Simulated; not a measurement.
# How the field shapes the ¹⁷O line of SiO₂

SiO₂ (space group I4̄2d, No. 122). The field gradients at the nuclei come from a PBEsol calculation by the program. ¹⁷O has spin 5/2. Drawn is its central transition under fast spinning, to second order in the quadrupolar coupling, with 2.0 ppm of broadening; dotted lines mark the isotropic shift.

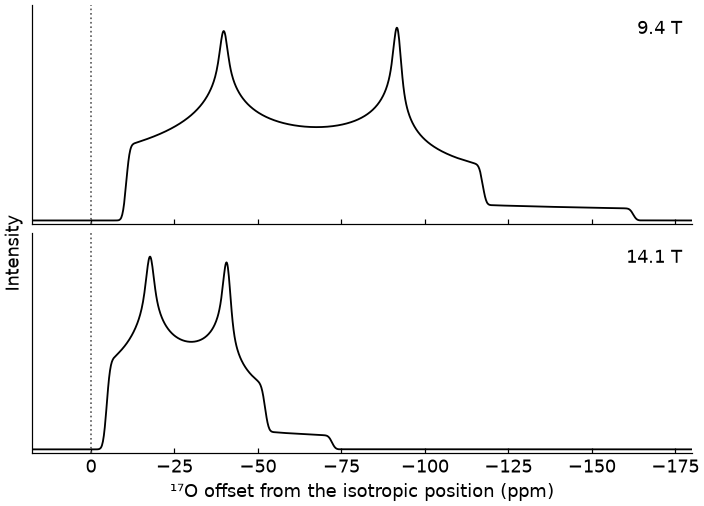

| site | neighbours | atoms in the computed cell | C_Q (MHz) | η |
| --- | --- | --- | --- | --- |
| O | the bridge Si–O–Si (angle 138°) | 4 | 5.60 | 0.32 |

One site gives one such line: its steps and horns come from crystallites in all orientations, not from several sites. In silica, couplings of ¹⁷O computed this way come out about a tenth above measured ones. The second-order effect pulls the line to the right of its isotropic position, the centre of gravity of O by 66.0 ppm at 9.4 T and by 29.4 ppm at 14.1 T. In ppm it falls with the square of the field, so the line also narrows by the same factor, 2.2. SiO₂ normally takes another structure (P3₁21).

The run (SCF and fields at the nuclei, PBEsol, SiO2, 6 atoms, k-mesh 5×5×5, cutoff 420 eV) took 3 s on 4 threads of Arm Neoverse N1, shared host.
